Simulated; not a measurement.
# The substitutional impurity Ag_Ca in CaO (Fm-3m) at charge 0

One charge state (0) of a substitutional impurity in CaO (Fm-3m), run in a cell of 54 host atoms with 1 Ca taken out and 1 Ag put in.

Method: plane-wave PAW DFT, r2SCAN; relaxation and single points of a defect supercell.

### Step 1. Set-up

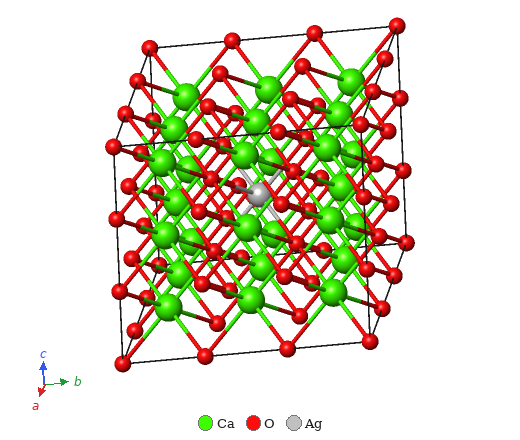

The cell as given, slightly off an axis (calcium green, oxygen red, silver light grey). Bonds to atoms that aren't drawn are left out. Some periodic images of atoms are drawn too.

The cell holds 54 atoms: 26 Ca, 27 O and 1 Ag. Its edges and angles: a = 10.173 Å, b = 10.173 Å, c = 10.173 Å, α = 60.0°, β = 60.0°, γ = 60.0°. It derives from CaO (space group Fm-3m). Nearest the centre at fractional (0.667, 0.667, 0.333): Ag51 at 0.00 Å, O28 at 2.40 Å, O44 at 2.40 Å, O32 at 2.40 Å, O34 at 2.40 Å, O46 at 2.40 Å, O50 at 2.40 Å, Ca21 at 3.39 Å.

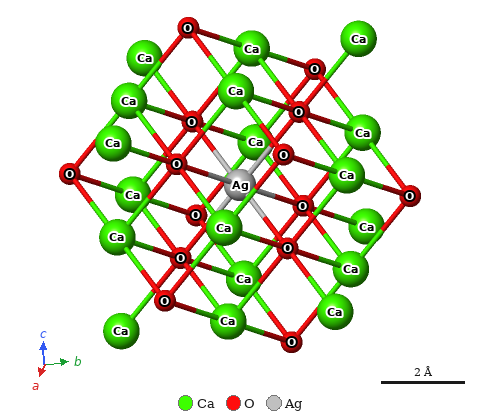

The atoms within 5 Å of the centre.

Structure file:

```xyz
54
Lattice="0.0000 7.1931 7.1931 7.1931 0.0000 7.1931 7.1931 7.1931 0.0000" Properties=species:S:1:pos:R:3 pbc="T T T"
Ca    0.0000    0.0000    0.0000
O     2.3977    2.3977    2.3977
Ca    2.3977    2.3977    0.0000
O     4.7954    4.7954    2.3977
Ca    4.7954    4.7954    0.0000
O     7.1931    7.1931    2.3977
Ca    2.3977    0.0000    2.3977
O     4.7954    2.3977    4.7954
Ca    4.7954    2.3977    2.3977
O     7.1931    4.7954    4.7954
Ca    7.1931    4.7954    2.3977
O     9.5908    7.1931    4.7954
Ca    4.7954    0.0000    4.7954
O     7.1931    2.3977    7.1931
Ca    7.1931    2.3977    4.7954
O     9.5908    4.7954    7.1931
Ca    9.5908    4.7954    4.7954
O    11.9885    7.1931    7.1931
Ca    0.0000    2.3977    2.3977
O     2.3977    4.7954    4.7954
Ca    2.3977    4.7954    2.3977
O     4.7954    7.1931    4.7954
Ca    4.7954    7.1931    2.3977
O     7.1931    9.5908    4.7954
Ca    2.3977    2.3977    4.7954
O     4.7954    4.7954    7.1931
Ca    4.7954    4.7954    4.7954
O     7.1931    7.1931    7.1931
Ca    7.1931    7.1931    4.7954
O     9.5908    9.5908    7.1931
Ca    4.7954    2.3977    7.1931
O     7.1931    4.7954    9.5908
Ca    7.1931    4.7954    7.1931
O     9.5908    7.1931    9.5908
Ca    9.5908    7.1931    7.1931
O    11.9885    9.5908    9.5908
Ca    0.0000    4.7954    4.7954
O     2.3977    7.1931    7.1931
Ca    2.3977    7.1931    4.7954
O     4.7954    9.5908    7.1931
Ca    4.7954    9.5908    4.7954
O     7.1931   11.9885    7.1931
Ca    2.3977    4.7954    7.1931
O     4.7954    7.1931    9.5908
Ca    4.7954    7.1931    7.1931
O     7.1931    9.5908    9.5908
Ca    7.1931    9.5908    7.1931
O     9.5908   11.9885    9.5908
Ca    4.7954    4.7954    9.5908
O     7.1931    7.1931   11.9885
Ag    7.1931    7.1931    9.5908
O     9.5908    9.5908   11.9885
Ca    9.5908    9.5908    9.5908
O    11.9885   11.9885   11.9885
```

The host's dielectric constants go in as inputs: 3.85 for the electrons alone, 16.67 with the ions, computed on the host (DFPT, PBEsol, on the r2SCAN cell), and a cell off the functional's own equilibrium shifts the ionic part.

The cell's shortest repeat is 10.2 Å.

The total moment is held at 1 μB.

### Step 2. Relaxing the atoms, r2SCAN

Each atom starts 0.05 Å or so off its site in a random direction: a symmetric start keeps its symmetry, and would miss off-centre moves and Jahn–Teller distortions. Forces are taken at one point at (¼, ¼, ¼). The electron count is odd, so at least one spin is unpaired; this run locks the moment at 1 μB.

File q0_M1.relax/input.yaml:

```yaml
crystal:
  lattice:
    - [0.0, 2.39769239, 2.39769239]
    - [2.39769239, 0.0, 2.39769239]
    - [2.39769239, 2.39769239, 0.0]
  atoms:
    - { symbol: Ca, position: [0.0, 0.0, 0.0] }
    - { symbol: O, position: [0.5, 0.5, 0.5] }
  supercell: [3, 3, 3]
  defects: [{ substitution: { at: 50, symbol: Ag } }]
basis:
  ecutwfc: 500
  xc_grid: 2
hamiltonian:
  xc: r2scan
  pseudopotentials: { kind: paw, paw: { folder: soft_1 } }
kpoints:
  mp_grid: { grid: [1, 1, 1], shift: [0.25, 0.25, 0.25] }
magnetization:
  spin_polarized: true
  initial_magnetization: 1
  spin_locking: { lock_magnetization: hard }
scf:
  occupations: { method: fixed }
  max_iter: 80
output:
  forces: true
  charged_corrections: { epsilon: 3.85, static_epsilon: 16.67 }
relax:
  f_tol: 0.02
  max_steps: 80
  random_displacement: { amplitude: 0.05, seed: 7605 }
checkpoint:
  write: "../q0_M1.relax.run"
  compress: false
  write_wavefunctions: true
  write_every: 100000
```

Run with:

```console
> dft run input.yaml --threads 4 --pin off --max-ram 15073MiB --backend cpu --events-out ev --progress --plain --runs-dir out
```

Numbers of over 12 decimals in the logs are rounded to 6 here.

The log of the run:

```text
[... repeated set-up lines and file paths are left out, and long positions are rounded to six places ...]
Warning: This run holds its total moment fixed (magnetization.spin_locking.lock_magnetization: hard) and mixes its density by anderson or broyden (scf.mixing.algorithm, typed or taken by auto). [...]
Engine: dft, x86_64-unknown-linux-gnu
Pseudopotentials: kind: paw
Pseudopotential: Ca, paw, valence charge 10, recommended cutoff 500 eV (meta_gga), soft_1/Ca.paw
Pseudopotential: O, paw, valence charge 6, recommended cutoff 500 eV (meta_gga), soft_1/O.paw
Pseudopotential: Ag, paw, valence charge 19, recommended cutoff 500 eV (meta_gga), soft_1/Ag.paw
Functional definition: r2SCAN
  parameter k0 = 0.174
  parameter k1 = 0.065
  parameter a1 = 4.9479
  exchange = r2scan_x(k0 = k0, k1 = k1, a1 = a1)
  correlation = r2scan_c
Crystal: 54 atoms, lattice volume = 744.345 Å³
Basis set: ecut = 500 eV, 18883 PW (Γ), exchange–correlation on 150×150×150 points (8 copies of the dense FFT grid, shifted against one another)
Bands: 275, of which v1, the nominal top of the filled ones, is band 221 counted from 1 (220 counted from 0)
Symmetry: 1 space group operations
k-points: 1
Non-local potential: Ca, projectors of the file, l = 0: 3, l = 1: 2, l = 2: 2
Non-local potential: O, projectors of the file, l = 0: 2, l = 1: 2, l = 2: 1
Non-local potential: Ag, projectors of the file, l = 0: 3, l = 1: 2, l = 2: 2, l = 3: 1
PAW form: soft (Blöchl's): semilocal exchange-correlation on the pseudo side does not see the compensation charge
PAW frozen core: Ca, regenerated for the run's functional (the file was generated under x = pbe(κ = 0.804, μ = 0.219515), c = pbe(β = 0.066725))
PAW frozen core: O, regenerated for the run's functional (the file was generated under x = pbe(κ = 0.804, μ = 0.219515), c = pbe(β = 0.066725))
PAW frozen core: Ag, regenerated for the run's functional (the file was generated under x = pbe(κ = 0.804, μ = 0.219515), c = pbe(β = 0.066725))
PAW one-centre angular grid: Ca, 302 points (default); XC on 160 Gauss nodes
PAW one-centre angular grid: O, 302 points (default); XC on 160 Gauss nodes
PAW one-centre angular grid: Ag, 590 points (default); XC on 160 Gauss nodes
Initial density: superposition of atomic densities (chi_scale 0.1, normalization cell, long waves kept (reshape's long-wave potential 0.30 eV rms))
Starting moments: Σ|m| = 1 μB on 54 of 54 sites
Initial wavefunctions: pseudopotential atomic-orbital guess
Functional: x = r2scan, c = r2scan; τ floored in thin density (d = 2e-4 eV/Å³)
SCF iter   1: F=—  HF=-70439.368587 eV  |F-HF|=—  |Δ(HF+E_count)|=         —  Δρ=9.86e-2 (↑9.76e-2 ↓9.86e-2)  dr2=7.09e2  dr2_τ=2.86e0  dr2_m=1.42e-2  M=1.000 μB ∫|m|=1.010 μB  β_m=1.20  ethr=3.10e-3  ⟨swp⟩=8.0  Hψ=2347  notcnv=0  defer=98
preconditioner: auto → Resta (q_TF=auto, 2.500 Å⁻¹)  ε∞=3.2  [insulator: Δε(μ)=0.029 eV  Ē_g=17.762 eV  n_scr=180 (ndim 8)  ℏωp=26.6 eV  f_vac=0.000  ε∞_Penn≈3.2]
spin=Collinear: Resta preconditioning applied to the charge; magnetization (m = ρ↑ − ρ↓) channel mixes plain (no charge-response kernel on spin).
SCF iter   2: F=—  HF=-70432.239925 eV  |F-HF|=—  |Δ(HF+E_count)|=    7.13e0  Δρ=4.60e-2 (↑4.34e-2 ↓4.60e-2)  dr2=6.96e1  dr2_τ=2.61e0  dr2_m=7.82e-2  M=1.000 μB ∫|m|=1.038 μB  β_m=1.20  ethr=3.10e-3  ⟨swp⟩=7.0  Hψ=2101  notcnv=0  defer=101  κ⁻¹=1.0e0(r=1)
SCF iter   3: F=—  HF=-70420.627321 eV  |F-HF|=—  |Δ(HF+E_count)|=    1.16e1  Δρ=2.89e-2 (↑2.88e-2 ↓2.89e-2)  dr2=3.25e1  dr2_τ=2.37e-1  dr2_m=6.57e-3  M=1.000 μB ∫|m|=1.105 μB  β_m=1.20  ethr=3.10e-3  ⟨swp⟩=5.0  Hψ=1066  notcnv=0  defer=100  κ⁻¹=3.4e-3(r=2)
SCF iter   4: F=—  HF=-70414.736661 eV  |F-HF|=—  |Δ(HF+E_count)|=    5.89e0  Δρ=1.38e-2 (↑1.04e-2 ↓1.38e-2)  dr2=3.76e0  dr2_τ=5.01e-2  dr2_m=2.52e-1  M=1.000 μB ∫|m|=1.323 μB  β_m=1.20  ethr=3.10e-3  ⟨swp⟩=3.0  Hψ=1230  notcnv=0  defer=99  κ⁻¹=1.2e-3(r=3)
SCF iter   5: F=—  HF=-70414.907187 eV  |F-HF|=—  |Δ(HF+E_count)|=   1.71e-1  Δρ=8.14e-3 (↑7.39e-3 ↓8.14e-3)  dr2=1.60e0  dr2_τ=2.03e-2  dr2_m=1.47e-2  M=1.000 μB ∫|m|=1.272 μB  β_m=1.20  ethr=8.52e-4  ⟨swp⟩=2.0  Hψ=1037  notcnv=0  defer=102  κ⁻¹=5.6e-4(r=4)
SCF iter   6: F=—  HF=-70415.206054 eV  |F-HF|=—  |Δ(HF+E_count)|=   2.99e-1  Δρ=5.21e-3 (↑5.21e-3 ↓4.68e-3)  dr2=5.73e-1  dr2_τ=9.27e-3  dr2_m=5.16e-3  M=1.000 μB ∫|m|=1.226 μB  β_m=1.20  ethr=3.64e-4  ⟨swp⟩=2.0  Hψ=972  notcnv=0  defer=102  κ⁻¹=1.1e-4(r=5)
SCF iter   7: F=—  HF=-70415.358986 eV  |F-HF|=—  |Δ(HF+E_count)|=   1.53e-1  Δρ=2.33e-3 (↑1.95e-3 ↓2.33e-3)  dr2=7.25e-2  dr2_τ=1.81e-3  dr2_m=8.05e-3  M=1.000 μB ∫|m|=1.191 μB  β_m=1.20  ethr=1.30e-4  ⟨swp⟩=2.0  Hψ=972  notcnv=0  defer=102  κ⁻¹=3.4e-5(r=6)
SCF iter   8: F=—  HF=-70415.381057 eV  |F-HF|=—  |Δ(HF+E_count)|=   2.21e-2  Δρ=5.02e-3 (↑1.19e-3 ↓5.02e-3)  dr2=1.86e-1  dr2_τ=3.31e-3  dr2_m=3.31e-2  M=1.000 μB ∫|m|=1.216 μB  β_m=1.20  ethr=1.64e-5  ⟨swp⟩=2.5  Hψ=905  notcnv=0  defer=105  κ⁻¹=2.9e-5(r=7)
SCF iter   9: F=—  HF=-70415.380084 eV  |F-HF|=—  |Δ(HF+E_count)|=   9.73e-4  Δρ=4.07e-3 (↑1.09e-3 ↓4.07e-3)  dr2=1.23e-1  dr2_τ=2.43e-3  dr2_m=2.25e-2  M=1.000 μB ∫|m|=1.206 μB  β_m=1.20  ethr=1.64e-5  ⟨swp⟩=2.0  Hψ=744  notcnv=0  defer=103  κ⁻¹=1.0e-6(r=8)
SCF iter  10: F=—  HF=-70415.380124 eV  |F-HF|=—  |Δ(HF+E_count)|=   4.03e-5  Δρ=4.99e-3 (↑9.60e-4 ↓4.99e-3)  dr2=1.63e-1  dr2_τ=3.74e-3  dr2_m=3.92e-2  M=1.000 μB ∫|m|=1.210 μB  β_m=1.20  ethr=1.64e-5  ⟨swp⟩=2.5  Hψ=904  notcnv=0  defer=105  κ⁻¹=3.8e-5(r=8)
SCF iter  11: F=—  HF=-70415.382860 eV  |F-HF|=—  |Δ(HF+E_count)|=   2.74e-3  Δρ=7.32e-3 (↑8.95e-4 ↓7.32e-3)  dr2=3.37e-1  dr2_τ=7.94e-3  dr2_m=8.86e-2  M=1.000 μB ∫|m|=1.224 μB  β_m=1.20  ethr=1.64e-5  ⟨swp⟩=2.5  Hψ=970  notcnv=0  defer=105  κ⁻¹=4.5e-5(r=8)
SCF iter  12: F=—  HF=-70415.382314 eV  |F-HF|=—  |Δ(HF+E_count)|=   5.46e-4  Δρ=2.14e-3 (↑5.74e-4 ↓2.14e-3)  dr2=3.00e-2  dr2_τ=8.79e-4  dr2_m=8.15e-3  M=1.000 μB ∫|m|=1.200 μB  β_m=1.20  ethr=1.64e-5  ⟨swp⟩=3.5  Hψ=909  notcnv=0  defer=105  κ⁻¹=1.3e-4(r=8)
SCF iter  13: F=—  HF=-70415.384950 eV  |F-HF|=—  |Δ(HF+E_count)|=   2.64e-3  Δρ=3.14e-3 (↑4.24e-4 ↓3.14e-3)  dr2=6.38e-2  dr2_τ=1.42e-3  dr2_m=1.62e-2  M=1.000 μB ∫|m|=1.207 μB  β_m=1.20  ethr=6.81e-6  ⟨swp⟩=2.0  Hψ=1035  notcnv=0  defer=105  κ⁻¹=2.0e-4(r=8)
SCF iter  14: F=—  HF=-70415.384794 eV  |F-HF|=—  |Δ(HF+E_count)|=   1.56e-4  Δρ=2.97e-3 (↑4.40e-4 ↓2.97e-3)  dr2=5.78e-2  dr2_τ=1.28e-3  dr2_m=1.44e-2  M=1.000 μB ∫|m|=1.206 μB  β_m=1.20  ethr=6.81e-6  ⟨swp⟩=1.0  Hψ=458  notcnv=0  defer=99  κ⁻¹=3.0e-5(r=8)
[...]
[... the SCF cycles and remarks between the steps are left out from here to the last step ...]
relax step   2: F+E_penalty+E_count = -70414.85121164 eV  Δ(F+E_penalty+E_count) = +5.366e-1 eV  max|allowed force component| = 1.137e0 eV/Å  Δτ_max = 0.1959 Å  (9 SCF iters, dr2 threshold 4.89e-5 eV, rejected (line search))
relax step   3: F+E_penalty+E_count = -70416.00530321 eV  Δ(F+E_penalty+E_count) = -6.175e-1 eV  max|allowed force component| = 2.422e-1 eV/Å  Δτ_max = 0.0957 Å  (13 SCF iters, accepted)
relax step   4: F+E_penalty+E_count = -70416.07197078 eV  Δ(F+E_penalty+E_count) = -6.667e-2 eV  max|allowed force component| = 2.112e-1 eV/Å  Δτ_max = 0.0348 Å  (8 SCF iters, dr2 threshold 3.67e-6 eV, accepted)
relax step   5: F+E_penalty+E_count = -70416.08900703 eV  Δ(F+E_penalty+E_count) = -1.704e-2 eV  max|allowed force component| = 1.062e-1 eV/Å  Δτ_max = 0.0308 Å  (8 SCF iters, dr2 threshold 3.35e-6 eV, accepted)
relax step   6: F+E_penalty+E_count = -70416.09274681 eV  Δ(F+E_penalty+E_count) = -3.740e-3 eV  max|allowed force component| = 1.923e-2 eV/Å  Δτ_max = 0.0224 Å  (7 SCF iters, dr2 threshold 2.85e-6 eV, accepted)
iter 1 solved again at ethr=1.70e-10 eV; its pass at ethr=3.10e-3 eV (dr2=7.51e-7 eV) is discarded
SCF iter   1: F=—  HF=-70416.092746 eV  |F-HF|=—  |Δ(HF+E_count)|=         —  Δρ=8.03e-6 (↑8.03e-6 ↓6.82e-6)  dr2=7.51e-7  dr2_τ=2.73e-8  dr2_m=1.73e-8  M=1.000 μB ∫|m|=1.216 μB  β_m=1.20  ethr=1.70e-10  ⟨swp⟩=1.0  Hψ=1350  notcnv=0  defer=94
SCF iter   2: F=—  HF=-70416.092747 eV  |F-HF|=—  |Δ(HF+E_count)|=   2.53e-7  Δρ=5.43e-6 (↑5.30e-6 ↓5.43e-6)  dr2=4.18e-7  dr2_τ=1.33e-8  dr2_m=2.03e-9  M=1.000 μB ∫|m|=1.216 μB  β_m=1.20  ethr=1.70e-10  ⟨swp⟩=2.0  Hψ=542  notcnv=0  defer=94  κ⁻¹=1.0e0(r=1)
SCF iter   3: F=—  HF=-70416.092747 eV  |F-HF|=—  |Δ(HF+E_count)|=   2.74e-7  Δρ=2.26e-6 (↑2.26e-6 ↓2.11e-6)  dr2=8.66e-8  dr2_τ=2.51e-9  dr2_m=2.19e-9  M=1.000 μB ∫|m|=1.216 μB  β_m=1.20  ethr=2.27e-11  ⟨swp⟩=1.5  Hψ=1568  notcnv=0  κ⁻¹=1.9e-1(r=2)
SCF iter   4: F=—  HF=-70416.092747 eV  |F-HF|=—  |Δ(HF+E_count)|=   7.38e-8  Δρ=9.77e-7 (↑8.15e-7 ↓9.77e-7)  dr2=1.77e-8  dr2_τ=3.17e-10  dr2_m=1.11e-9  M=1.000 μB ∫|m|=1.216 μB  β_m=1.20  ethr=1.96e-11  ⟨swp⟩=3.0  Hψ=1223  notcnv=0  κ⁻¹=4.1e-2(r=3)
SCF iter   5: F=-70416.092747 eV  HF=-70416.092747 eV  |F-HF|=8.00e-10  |Δ(HF+E_count)|=   7.14e-9  Δρ=4.94e-7 (↑4.29e-7 ↓4.94e-7)  dr2=4.45e-9  dr2_τ=8.12e-11  dr2_m=5.83e-11  M=1.000 μB ∫|m|=1.216 μB  ethr=4.02e-12  ⟨swp⟩=3.0  Hψ=1302  notcnv=0
SCF 7 converged in 5 iterations: F = -70416.092747 eV  dr2 = 4.45e-9
relax step   7: F+E_penalty+E_count = -70416.09274696 eV  Δ(F+E_penalty+E_count) = -1.508e-7 eV  max|allowed force component| = 1.923e-2 eV/Å  Δτ_max = 0.0000 Å  (5 SCF iters, accepted)
NSCF: frozen V_eff on 1 k-points
the band table was solved once a step of the walk had ended and its energy, with any forces and stress, was formed, with the checks that follow a solve (2465 applications of the Hamiltonian). They found nothing against the state; [...]
iter 1 solved again at ethr=1.01e-12 eV; its pass at ethr=3.10e-3 eV (dr2=4.47e-9 eV) is discarded
SCF iter   1: F=—  HF=-70416.092747 eV  |F-HF|=—  |Δ(HF+E_count)|=         —  Δρ=4.94e-7 (↑4.29e-7 ↓4.94e-7)  dr2=4.44e-9  dr2_τ=8.12e-11  dr2_m=5.84e-11  M=1.000 μB ∫|m|=1.216 μB  β_m=1.20  ethr=1.01e-12  ⟨swp⟩=2.0  Hψ=1970  notcnv=0
SCF iter   2: F=-70416.092747 eV  HF=-70416.092747 eV  |F-HF|=6.98e-10  |Δ(HF+E_count)|=  6.26e-10  Δρ=3.35e-7 (↑3.35e-7 ↓3.23e-7)  dr2=2.41e-9  dr2_τ=3.32e-11  dr2_m=8.51e-12  M=1.000 μB ∫|m|=1.216 μB  ethr=1.01e-12  ⟨swp⟩=2.0  Hψ=984  notcnv=0
SCF 8 converged in 2 iterations: F = -70416.092747 eV  dr2 = 2.41e-9
NSCF: frozen V_eff on 1 k-points
the band table was solved once a step of the walk had ended and its energy, with any forces and stress, was formed, with the checks that follow a solve (1762 applications of the Hamiltonian). They found nothing against the state; [...]
SCF converged after 2 iterations
Stability not checked: this state was not tested for a lower state beside it, because the mixer in use, unlike msr1, does not test its closes by its own steps (another_mixer; see scf.mixing.algorithm and scf.lower_state_search)
Magnetization: 1.0000 μB (221.0000 up, 220.0000 down)
Absolute magnetization: 1.2134 μB (∫|ρ↑−ρ↓|, with the PAW one-centre terms)
Spin contamination: 0.0045 ħ² per cell (⟨S²⟩ above its minimum at these occupations)
Per-site moments (μB) at R_I (Å): [(0.0017527, 0.960373), (0.00216655, 0.981285), (-3.8775361311101556e-5, 0.988759), [... 51 left out ...]
Free energy (F): -70416.092747 eV
Harris-Foulkes:  -70416.092747 eV  (|F-HF|=6.98e-10)
Internal energy: -70416.092747 eV  (E = F + TS)
E sigma→0 (E₀):  -70416.092747 eV
Fermi energy:    8.100303 (↑ 7.837831, ↓ 8.100303) eV
--- Per-component energies (eV) ---
  E_band       = -3291.025121
  E_kinetic    = 11727.427082
  E_local      = -26454.617034  (includes V_loc(G=0)·N_el)
  E_nonlocal   = 3759.803828
  E_hartree    = 9235.360352
  E_xc         = -5424.263755
  E_vxc        = -7732.053673  (∫ρ·V_xc dr)
  E_paw        = -31071.491955  (= ΣΔE_a)
  E_vpaw       = -3540.037775  (= ΣTr[D̂ρ^β])
  E_aug_tail   = 0.007379  (compensation charges beyond the density's cutoff)
  E_vtau       = 477.724237  (kinetic-family band-sum trace: ∫τ·v_τ [+ j·A + Jᵃ·Aᵃ] dr)
  E_ewald      = -32181.209623
  E_core_change = -7.109020  (= ΣΔE_core)
  E_smearing   = -0.000000  (= −TS)
  E_closure    = -0.000000  (closes the sum)
  Σ components = -70416.092747   (vs F -70416.092747, Δ=0.00e0)
--- Forces (eV/Å), atoms counted from 1 ---
  atom   1  Ca    -0.00255593    -0.00099325     0.00201608
  atom   2  O      0.00026094    -0.00381346    -0.00415978
  [... 25 atoms left out ...]
  atom  28  O     -0.00382905     0.00169874     0.00361940
  [... 3 atoms left out ...]
  atom  32  O     -0.00116252     0.00299337    -0.00240093
  atom  33  Ca     0.00518085    -0.00534139     0.00869621
  atom  34  O     -0.00753590     0.00417903     0.00415311
  atom  35  Ca     0.00631673     0.00179233    -0.01049405
  [... 8 atoms left out ...]
  atom  44  O      0.00704343     0.00188711    -0.00782842
  atom  45  Ca     0.00142846     0.00019267    -0.00026990
  atom  46  O      0.00104176     0.00381241     0.00001366
  [... 3 atoms left out ...]
  atom  50  O      0.00306800     0.00395781    -0.00392560
  atom  51  Ag    -0.00226515    -0.00719237    -0.00368202
  [... 3 atoms left out ...]
  max |Σ_I F_I| component: 5.25e-2 eV/Å
--- Band table (eV) ---
  k-point 0 ↑: bands = ["-85.2971", "-48.3084", "-47.7645", "-47.6564", [... 267 left out ...] "15.9056", "15.9845", "15.9922", "16.0004"]
  k-point 0 ↓: bands = ["-84.8493", "-47.5253", "-47.4338", "-47.4055", [... 267 left out ...] "15.9106", "15.9864", "15.9992", "16.0053"]
--- Relaxed structure (7 steps of the walk, 6 accepted, 0 SCFs on fresh bases) ---
  F+E_penalty+E_count = -70416.09274696 eV   max|allowed force component| = 1.923e-2 eV/Å
  atoms:
    - { symbol: Ca, position: [0.000478, 0.001321, -0.000864] }
    - { symbol: O, position: [0.168855, 0.164509, 0.166747] }
    [... 25 atoms left out ...]
    - { symbol: O, position: [0.493802, 0.494589, 0.505758] }
    [... 3 atoms left out ...]
    - { symbol: O, position: [0.505606, 0.827656, 0.172944] }
    - { symbol: Ca, position: [0.334628, 0.664598, 0.335967] }
    - { symbol: O, position: [0.491201, 0.842379, 0.508280] }
    - { symbol: Ca, position: [0.334590, 0.667901, 0.664910] }
    [... 8 atoms left out ...]
    - { symbol: O, position: [0.840989, 0.492045, 0.158573] }
    - { symbol: Ca, position: [0.666780, 0.335589, 0.332778] }
    - { symbol: O, position: [0.826540, 0.506802, 0.493994] }
    [... 3 atoms left out ...]
    - { symbol: O, position: [0.838290, 0.839841, 0.161216] }
    - { symbol: Ag, position: [0.666248, 0.667157, 0.333571] }
    [... 3 atoms left out ...]
```

The job ended after 2 min (4 threads of Intel Xeon 6975P-C (Granite Rapids), shared host; peak memory 3.3 GiB; 7.6 min of CPU time).

(Part 1 of 2 ends here.)

[Logs are printed without paths, hosts, clocks, repeated set-up lines and the standing remarks that a program may print on its own settings, such as how far it seeks lower states.]

[Hosts, paths, dates, database ids (printed as entryN), source tags and the programs' standing remarks are cut or masked in the printed files.]

[A defect's name tells the site on which it was built; relaxed atoms can leave that site.]

[For some hosts the program warned that the k-mesh of the response run may be too coarse for force constants and the static dielectric constant; such warnings are not shown here.]
